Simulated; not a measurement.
## ZnS (F-43m) under uniaxial strain along [001]

Aim: how do the optical modes of ZnS (F-43m) shift and split under this strain?

Main program and level: unnamed code; DFT LDA, scalar-relativistic, plane waves, PAW; PAW set soft_1.

The database entry behind the starting cell differs from later determinations by our own check (about 0.1 % short), so it need not match the best structure at ambient conditions.

## (1) Starting point

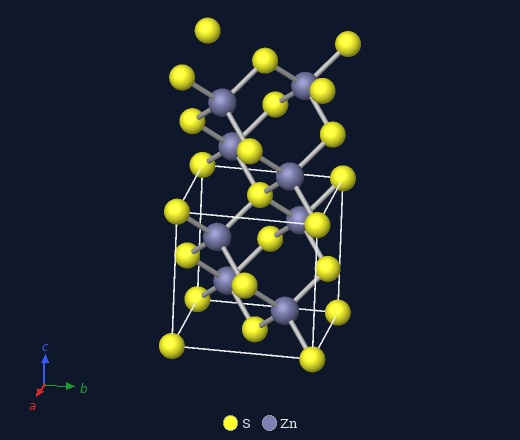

Start, viewed slightly off an axis; sulfur yellow, zinc blue. 1×1×2 cells are drawn. This picture shows the conventional cell, with its axes. Bonds to atoms that aren't drawn are left out. Some periodic images of atoms are drawn too.

## (2) Bringing the structure to rest

Harmonic phonons are second derivatives at a point where the forces vanish, and they are wanted at zero stress, so atoms and cell are relaxed first.

Input file input.yaml:

```yaml
crystal:
  lattice:
    - [0.0, 2.702, 2.702]
    - [2.702, 0.0, 2.702]
    - [2.702, 2.702, 0.0]
  atoms:
    - { symbol: S, position: [0.0, 0.0, 0.0] }
    - { symbol: Zn, position: [0.75, 0.75, 0.75] }
kpoints:
  mp_grid: { grid: [10, 10, 10] }
hamiltonian:
  xc: lda
  pseudopotentials: { kind: paw, paw: { folder: soft_1 }, xc_functional: pbe }
scf:
  occupations: { method: gaussian, width: 0.02 }
output:
  forces: true
  stress: true
  eigenvalues: true
relax:
  adjacent_minimum: "off"
  f_tol: 0.005
  max_steps: 80
  cell: { stress_tol: 0.05 }
```

Run with:

```console
dft run input.yaml --threads 4 --pin off --max-ram 10240MiB --backend cpu --events-out ev --progress --plain --runs-dir out
```

Numbers of over 12 decimals in the logs are rounded to 6 here.

Log:

```text
Engine: dft, aarch64-unknown-linux-gnu
Pseudopotentials: kind: paw
Pseudopotential: S, paw, valence charge 6, recommended cutoff 420 eV (normal), soft_1/S.paw
Pseudopotential: Zn, paw, valence charge 12, recommended cutoff 420 eV (normal), soft_1/Zn.paw
Functional definition: SPW92
  exchange = slater_x
  correlation = pw_c
Crystal: 2 atoms, lattice volume = 39.454 Å³
Basis set: ecut = 420 eV, 749 PW (Γ)
Bands: 13, of which v1, the nominal top of the filled ones, is band 9 counted from 1 (8 counted from 0)
Symmetry: 24 space group operations
Space group: F-43m (ITA 216), of the structure as read, at distance tolerance 3.4e-5 Å
k-points: 47 of 1000 (time reversal used)
Non-local potential: S, projectors of the file, l = 0: 2, l = 1: 2, l = 2: 1
Non-local potential: Zn, projectors of the file, l = 0: 2, l = 1: 2, l = 2: 3, l = 3: 1
PAW form: soft (Blöchl's): semilocal exchange-correlation on the pseudo side does not see the compensation charge
PAW frozen core: S, regenerated for the run's functional, and the local potential with it (the file was generated under x = pbe(κ = 0.804, μ = 0.219515), c = pbe(β = 0.066725))
PAW frozen core: Zn, regenerated for the run's functional, and the local potential with it (the file was generated under x = pbe(κ = 0.804, μ = 0.219515), c = pbe(β = 0.066725))
PAW one-centre angular grid: S, 110 points (default); XC on 64 Gauss nodes
PAW one-centre angular grid: Zn, 590 points (default); XC on 64 Gauss nodes
Initial density: superposition of atomic densities (chi_scale 0.1, normalization cell, long waves kept (reshape's long-wave potential 0.00 eV rms))
Initial wavefunctions: pseudopotential atomic-orbital guess
Functional: x = slater, c = lda
SCF iter   1: F=—  HF=-4117.509465 eV  |F-HF|=—  |Δ(HF+E_count)|=         —  Δρ=3.81e-2  dr2=3.36e-1  ethr=3.10e-3  ⟨swp⟩=6.5  Hψ=4482  notcnv=0
preconditioner: auto → none  [insulator: Δε(μ)=2.092 eV  Ē_g=12.511 eV  σ=0.020 eV  W_gap=1.00  n_scr=14 (ndim 8)  ℏωp=25.1 eV  f_vac=0.000  D(μ)=0.00/eV (n_scr^D=0)  ε∞_Penn≈5.0]
SCF iter   2: F=—  HF=-4117.425619 eV  |F-HF|=—  |Δ(HF+E_count)|=   8.38e-2  Δρ=1.42e-2  dr2=4.22e-2  ethr=1.87e-3  ⟨swp⟩=2.0  Hψ=1551  notcnv=0
SCF iter   3: F=—  HF=-4117.412497 eV  |F-HF|=—  |Δ(HF+E_count)|=   1.31e-2  Δρ=9.45e-3  dr2=1.72e-2  ethr=2.34e-4  ⟨swp⟩=2.0  Hψ=1185  notcnv=0
SCF iter   4: F=—  HF=-4117.408094 eV  |F-HF|=—  |Δ(HF+E_count)|=   4.40e-3  Δρ=2.09e-3  dr2=1.20e-3  ethr=9.58e-5  ⟨swp⟩=2.0  Hψ=1542  notcnv=0
SCF iter   5: F=—  HF=-4117.407970 eV  |F-HF|=—  |Δ(HF+E_count)|=   1.24e-4  Δρ=6.15e-4  dr2=8.33e-5  ethr=6.67e-6  ⟨swp⟩=2.4  Hψ=1074  notcnv=0
SCF iter   6: F=—  HF=-4117.407989 eV  |F-HF|=—  |Δ(HF+E_count)|=   1.82e-5  Δρ=9.31e-5  dr2=1.46e-6  ethr=4.63e-7  ⟨swp⟩=2.3  Hψ=1016  notcnv=0
SCF iter   7: F=-4117.407988 eV  HF=-4117.407988 eV  |F-HF|=1.41e-8  |Δ(HF+E_count)|=   1.21e-7  Δρ=8.63e-6  dr2=2.01e-8  ethr=5.56e-10  ⟨swp⟩=5.0  Hψ=3818  notcnv=0
SCF 1 converged in 7 iterations: F = -4117.407988 eV  dr2 = 2.01e-8
  greatest PAW one-centre occupation: 0.984 electrons in one spin orbital (limit 2), on the Zn atom at site 1 (counted from 0), in its partial waves of l = 2
relax step   1: F+E_penalty+E_count = -4117.40798838 eV  Δ(F+E_penalty+E_count) = +0.000e0 eV  max|allowed force component| = 1.943e-16 eV/Å  Δτ_max = 0.0000 Å  P = -4.555 GPa  Ω = 39.454 Å³  (7 SCF iters, dr2 threshold 1.00e-7 eV, accepted)
Crystal: 2 atoms, lattice volume = 38.079 Å³
Basis set: ecut = 420 eV, 725 PW (Γ)
Initial density: handed on by an earlier stage of this run
Initial wavefunctions: those handed on with the density
iter 1 solved again at ethr=6.43e-6 eV; its pass at ethr=3.10e-3 eV (dr2=1.16e-3 eV) is discarded
SCF iter   1: F=—  HF=-4117.437456 eV  |F-HF|=—  |Δ(HF+E_count)|=         —  Δρ=1.64e-3  dr2=1.12e-3  ethr=6.43e-6  ⟨swp⟩=2.0  Hψ=5284  notcnv=0
preconditioner: auto → none  [insulator: Δε(μ)=2.018 eV  Ē_g=12.301 eV  σ=0.020 eV  W_gap=1.00  n_scr=14 (ndim 8)  ℏωp=25.5 eV  f_vac=0.010  D(μ)=0.00/eV (n_scr^D=0)  ε∞_Penn≈5.3]
SCF iter   2: F=—  HF=-4117.437125 eV  |F-HF|=—  |Δ(HF+E_count)|=   3.31e-4  Δρ=6.39e-4  dr2=1.67e-4  ethr=6.21e-6  ⟨swp⟩=2.7  Hψ=1170  notcnv=0
SCF iter   3: F=—  HF=-4117.437091 eV  |F-HF|=—  |Δ(HF+E_count)|=   3.37e-5  Δρ=4.96e-4  dr2=4.81e-5  ethr=9.30e-7  ⟨swp⟩=2.0  Hψ=987  notcnv=0
SCF iter   4: F=—  HF=-4117.437075 eV  |F-HF|=—  |Δ(HF+E_count)|=   1.59e-5  Δρ=8.23e-5  dr2=1.80e-6  ethr=2.67e-7  ⟨swp⟩=2.1  Hψ=919  notcnv=0
SCF iter   5: F=-4117.437075 eV  HF=-4117.437075 eV  |F-HF|=2.14e-8  |Δ(HF+E_count)|=   3.29e-7  Δρ=2.27e-5  dr2=8.17e-8  ethr=1.11e-9  ⟨swp⟩=4.0  Hψ=2975  notcnv=0
SCF 2 converged in 5 iterations: F = -4117.437075 eV  dr2 = 8.17e-8
  greatest PAW one-centre occupation: 0.983 electrons in one spin orbital (limit 2), on the Zn atom at site 1 (counted from 0), in its partial waves of l = 2
relax step   2: F+E_penalty+E_count = -4117.43707469 eV  Δ(F+E_penalty+E_count) = -2.909e-2 eV  max|allowed force component| = 6.939e-17 eV/Å  Δτ_max = 0.0000 Å  P = -2.026 GPa  Ω = 38.079 Å³  energy of the carried Pulay correction = +4.901e-4 eV  (5 SCF iters, dr2 threshold 2.00e-7 eV, accepted)
Crystal: 2 atoms, lattice volume = 37.045 Å³
iter 1 solved again at ethr=4.54e-6 eV; its pass at ethr=3.10e-3 eV (dr2=8.18e-4 eV) is discarded
SCF iter   1: F=—  HF=-4117.443653 eV  |F-HF|=—  |Δ(HF+E_count)|=         —  Δρ=1.40e-3  dr2=7.64e-4  ethr=4.54e-6  ⟨swp⟩=2.0  Hψ=5320  notcnv=0
preconditioner: auto → none  [insulator: Δε(μ)=2.139 eV  Ē_g=12.442 eV  σ=0.020 eV  W_gap=1.00  n_scr=14 (ndim 8)  ℏωp=25.9 eV  f_vac=0.009  D(μ)=0.00/eV (n_scr^D=0)  ε∞_Penn≈5.3]
SCF iter   2: F=—  HF=-4117.443433 eV  |F-HF|=—  |Δ(HF+E_count)|=   2.20e-4  Δρ=5.64e-4  dr2=1.19e-4  ethr=4.24e-6  ⟨swp⟩=2.5  Hψ=1146  notcnv=0
SCF iter   3: F=—  HF=-4117.443408 eV  |F-HF|=—  |Δ(HF+E_count)|=   2.59e-5  Δρ=4.11e-4  dr2=3.20e-5  ethr=6.60e-7  ⟨swp⟩=2.0  Hψ=987  notcnv=0
SCF iter   4: F=—  HF=-4117.443397 eV  |F-HF|=—  |Δ(HF+E_count)|=   1.03e-5  Δρ=7.12e-5  dr2=1.32e-6  ethr=1.78e-7  ⟨swp⟩=2.1  Hψ=905  notcnv=0
SCF iter   5: F=-4117.443397 eV  HF=-4117.443397 eV  |F-HF|=2.07e-8  |Δ(HF+E_count)|=   1.55e-7  Δρ=1.87e-5  dr2=5.33e-8  ethr=1.11e-9  ⟨swp⟩=6.3  Hψ=3330  notcnv=0
SCF 3 converged in 5 iterations: F = -4117.443397 eV  dr2 = 5.33e-8
relax step   3: F+E_penalty+E_count = -4117.44339709 eV  Δ(F+E_penalty+E_count) = -6.322e-3 eV  max|allowed force component| = 5.435e-17 eV/Å  Δτ_max = 0.0000 Å  P = +0.243 GPa  Ω = 37.045 Å³  energy of the carried Pulay correction = +8.705e-4 eV  (5 SCF iters, dr2 threshold 2.00e-7 eV, accepted)
[...]
relax step   4: F+E_penalty+E_count = -4117.44343482 eV  Δ(F+E_penalty+E_count) = -3.773e-5 eV  max|allowed force component| = 2.660e-17 eV/Å  Δτ_max = 0.0000 Å  P = -0.011 GPa  Ω = 37.153 Å³  energy of the carried Pulay correction = +8.302e-4 eV  (4 SCF iters, dr2 threshold 1.48e-7 eV, accepted)
Initial wavefunctions: pseudopotential atomic-orbital guess (no wavefunctions were taken with the density)
iter 1 solved again at ethr=2.32e-7 eV; its pass at ethr=3.10e-3 eV (dr2=4.18e-5 eV) is discarded
SCF iter   1: F=—  HF=-4117.442610 eV  |F-HF|=—  |Δ(HF+E_count)|=         —  Δρ=1.22e-4  dr2=1.54e-6  ethr=2.32e-7  ⟨swp⟩=3.3  Hψ=6448  notcnv=0
preconditioner: auto → none  [insulator: Δε(μ)=2.119 eV  Ē_g=12.431 eV  σ=0.020 eV  W_gap=1.00  n_scr=14 (ndim 8)  ℏωp=25.8 eV  f_vac=0.014  D(μ)=0.00/eV (n_scr^D=0)  ε∞_Penn≈5.3]
SCF iter   2: F=—  HF=-4117.442610 eV  |F-HF|=—  |Δ(HF+E_count)|=   2.75e-7  Δρ=1.25e-4  dr2=2.39e-6  ethr=8.56e-9  ⟨swp⟩=2.0  Hψ=990  notcnv=0
SCF iter   3: F=—  HF=-4117.442612 eV  |F-HF|=—  |Δ(HF+E_count)|=   1.09e-6  Δρ=1.07e-4  dr2=2.46e-6  ethr=8.56e-9  ⟨swp⟩=2.0  Hψ=987  notcnv=0
SCF iter   4: F=—  HF=-4117.442610 eV  |F-HF|=—  |Δ(HF+E_count)|=   1.21e-6  Δρ=3.81e-6  dr2=2.62e-9  ethr=8.56e-9  ⟨swp⟩=2.0  Hψ=987  notcnv=0
SCF iter   5: F=—  HF=-4117.442610 eV  |F-HF|=—  |Δ(HF+E_count)|=  3.65e-10  Δρ=1.26e-6  dr2=1.74e-10  ethr=1.45e-11  ⟨swp⟩=2.0  Hψ=1036  notcnv=0
SCF iter   6: F=-4117.442610 eV  HF=-4117.442610 eV  |F-HF|=3.64e-12  |Δ(HF+E_count)|=  3.55e-11  Δρ=1.28e-7  dr2=1.77e-12  ethr=1.00e-12  ⟨swp⟩=6.6  Hψ=2933  notcnv=0
SCF 5 converged in 6 iterations: F = -4117.442610 eV  dr2 = 1.77e-12
relax step   5: F+E_penalty+E_count = -4117.44261035 eV  Δ(F+E_penalty+E_count) = +8.245e-4 eV  max|allowed force component| = 4.163e-17 eV/Å  Δτ_max = 0.0000 Å  P = -0.013 GPa  Ω = 37.153 Å³  stress off target by 1.30e-2 GPa  SCF on the basis re-selected at this cell (its energy is not comparable with the rows above)  (6 SCF iters)
basis re-selected at this cell: Δ(F+E_penalty+E_count) = +8.245e-4 eV, ΔP = -0.002 GPa vs the last step (what re-selecting the basis moved, of the pressure what is left beyond the Pulay correction that the steps carried, after the strain that the cell walked since its last selection, with what the two solves' SCF thresholds leave and, on support functions, any second-order correction that the steps lacked; it is no m [...]
SCF converged after 6 iterations
Free energy (F): -4117.442610 eV
Harris-Foulkes:  -4117.442610 eV  (|F-HF|=3.64e-12)
Internal energy: -4117.442610 eV  (E = F + TS)
E sigma→0 (E₀):  -4117.442610 eV
Fermi energy:    7.356606 eV
--- Per-component energies (eV) ---
  E_band       = 8.485699
  E_kinetic    = 255.847976
  E_local      = -2233.151904  (includes V_loc(G=0)·N_el)
  E_nonlocal   = 857.446237
  E_hartree    = 848.201192
  E_xc         = -166.838497
  E_vxc        = -135.718068  (∫ρ·V_xc dr)
  E_paw        = -2401.925805  (= ΣΔE_a)
  E_vpaw       = -432.340693  (= ΣTr[D̂ρ^β])
  E_aug_tail   = -0.000258  (compensation charges beyond the density's cutoff)
  E_ewald      = -1278.731892
  E_core_change = 1.710341  (= ΣΔE_core)
  E_smearing   = -0.000000  (= −TS)
  E_closure    = 0.000000  (closes the sum)
  Σ components = -4117.442610   (vs F -4117.442610, Δ=0.00e0)
--- Forces (eV/Å), atoms counted from 1 ---
  atom   1  S     -0.00000000    -0.00000000     0.00000000
  atom   2  Zn     0.00000000     0.00000000    -0.00000000
  max |Σ_I F_I| component: 2.08e-17 eV/Å
--- Stress (GPa, compression-positive) ---
       -0.013000      -0.000000      -0.000000
       -0.000000      -0.013000      -0.000000
       -0.000000      -0.000000      -0.013000
  P = ⅓ Tr σ = -0.0130 GPa (-0.130 kbar)
--- Band table (eV; the first three rows and the last of 47) ---
  k-point 0: bands = [... 5 lower, 0.1076, 6.2970, 6.2970, 6.2970, 8.4160, 12.4662, 12.4662, 12.4662]
  k-point 1: bands = [... 5 lower, 0.1059, 5.4422, 6.1863, 6.1863, 9.0502, 12.3935, 12.6515, 12.6515]
  k-point 2: bands = [... 5 lower, 0.1056, 3.9831, 5.9201, 5.9201, 9.6608, 12.7101, 13.0161, 13.0161]
  k-point 46: bands = [... 5 lower, 0.5599, 1.3271, 3.2442, 3.3322, 11.3858, 12.0512, 14.5971, 14.6987]
--- Relaxed structure (4 steps of the walk, 4 accepted, 1 SCFs on fresh bases) ---
  F+E_penalty+E_count = -4117.44261035 eV   max|allowed force component| = 4.163e-17 eV/Å   (the final SCF, on the basis selected at the relaxed cell)
  cell:  # Å, volume = 37.1531 Å³
    - [0, 2.648429, 2.648429]
    - [2.648429, 0, 2.648429]
    - [2.648429, 2.648429, 0]
  atoms:
    - { symbol: S, position: [0, 0, 0] }
    - { symbol: Zn, position: [0.750000, 0.750000, 0.750000] }
```

Run time: 4.4 s. Hardware: 4 threads of Arm Neoverse V1, shared host; peak memory 0.34 GiB; 16 s of CPU time.

Step by step:

| step | energy less that of the first step (eV) | largest force component (eV/Å) | pressure (GPa) | volume (Å³) |
| --- | --- | --- | --- | --- |
| 1 | 0.0000 | 0.0000 | -4.55 | 39.45 |
| 2 | -0.0291 | 0.0000 | -2.03 | 38.08 |
| 3 | -0.0354 | 0.0000 | 0.24 | 37.04 |
| 4 | -0.0354 | 0.0000 | -0.01 | 37.15 |
| 5* | -0.0346 | 0.0000 | -0.01 | 37.15 |

Relaxation steps marked * repeat the geometry before them on a plane-wave basis chosen anew for their cell, so energy and pressure can jump there.

Forces are held to the 24 operations that the run works with; a distortion that breaks them can't arise in this run.

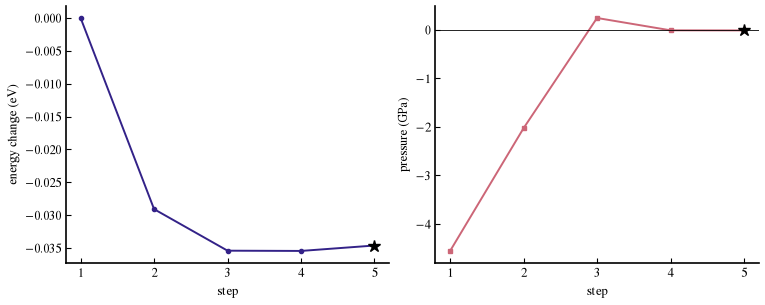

Energy and pressure along the relaxation. Stars mark steps on a basis chosen anew.

| conventional cell, symmetrised | before | after | change |
| --- | --- | --- | --- |
| a (Å) | 5.404 | 5.297 | -2.0 % |
| b (Å) | 5.404 | 5.297 | -2.0 % |
| c (Å) | 5.404 | 5.297 | -2.0 % |
| volume (Å³/atom) | 19.73 | 18.58 | -5.8 % |

The relaxed structure:

```xyz
2
Lattice="0.0000 2.6484 2.6484 2.6484 0.0000 2.6484 2.6484 2.6484 0.0000" Properties=species:S:1:pos:R:3 pbc="T T T"
S     0.0000    0.0000    0.0000
Zn    3.9726    3.9726    3.9726
```

This step gave:

```yaml
pressure: -0.01300 GPa
gap_on_the_k_mesh: 2.119 eV
volume_per_atom: 18.58 Å³
```

In this step the volume went from 19.73 to 18.58 Å³/atom.

## (3) Tight relaxation

Phonons need small forces and stress, so the relaxation is finished with tight tolerances on 12×12×12 k points.

input.yaml, the sections that differ from step 2:

```yaml
crystal:
  lattice:
    - [0.0, 2.6484291772, 2.6484291772]
    - [2.6484291772, 0.0, 2.6484291772]
    - [2.6484291772, 2.6484291772, 0.0]
  atoms:
    - { symbol: S, position: [0.0, 0.0, 0.0] }
    - { symbol: Zn, position: [0.75, 0.75, 0.75] }
kpoints:
  mp_grid: { grid: [12, 12, 12] }
scf:
  occupations: { method: fixed }
relax:
  adjacent_minimum: "off"
  f_tol: 0.001
  max_steps: 60
  cell: { stress_tol: 0.01 }
# hamiltonian, output: as in step 2
```

Log:

```text
[...]
Crystal: 2 atoms, lattice volume = 37.153 Å³
Basis set: ecut = 420 eV, 725 PW (Γ)
Bands: 13, of which v1, the nominal top of the filled ones, is band 9 counted from 1 (8 counted from 0)
Symmetry: 24 space group operations
[...]
k-points: 72 of 1728 (time reversal used)
[...]
k-point 71: bands = [... 5 lower, 0.5833, 1.3201, 3.1883, 3.2863, 11.8024, 12.4468, 14.0808, 14.2587]
--- Relaxed structure (2 steps of the walk, 2 accepted, 1 SCFs on fresh bases) ---
[...]
cell:  # Å, volume = 37.1501 Å³
    - [0, 2.648358, 2.648358]
    - [2.648358, 0, 2.648358]
    - [2.648358, 2.648358, 0]
  atoms:
    - { symbol: S, position: [0, 0, 0] }
    - { symbol: Zn, position: [0.75, 0.75, 0.75] }
[key lines of the parts left out:]
SCF converged after 6 iterations
Free energy (F): -4117.442650 eV
Fermi energy:    6.298101 eV
P = ⅓ Tr σ = -0.0059 GPa (-0.059 kbar)
```

Wall time 3.8 s (4 threads); peak memory 0.35 GiB; 14 s of CPU time.

Little changed from the start: no atom moved by 0.005 Å and no cell edge by 0.1 %.

Numbers from this step:

| Quantity | Value |
| --- | --- |
| pressure | -0.005863 GPa |

The forces vanish by symmetry and the pressure is -0.006 GPa, within the tolerances set. The cell now holds 18.58 Å³/atom.

(Part 1 of 3 ends here.)

[Logs are printed without paths, hosts, clocks, repeated set-up lines and the standing remarks that a program may print on its own settings, such as how far it seeks lower states.]

[Hosts, paths, dates, database ids (printed as entryN), source tags and the programs' standing remarks are cut or masked in the printed files.]
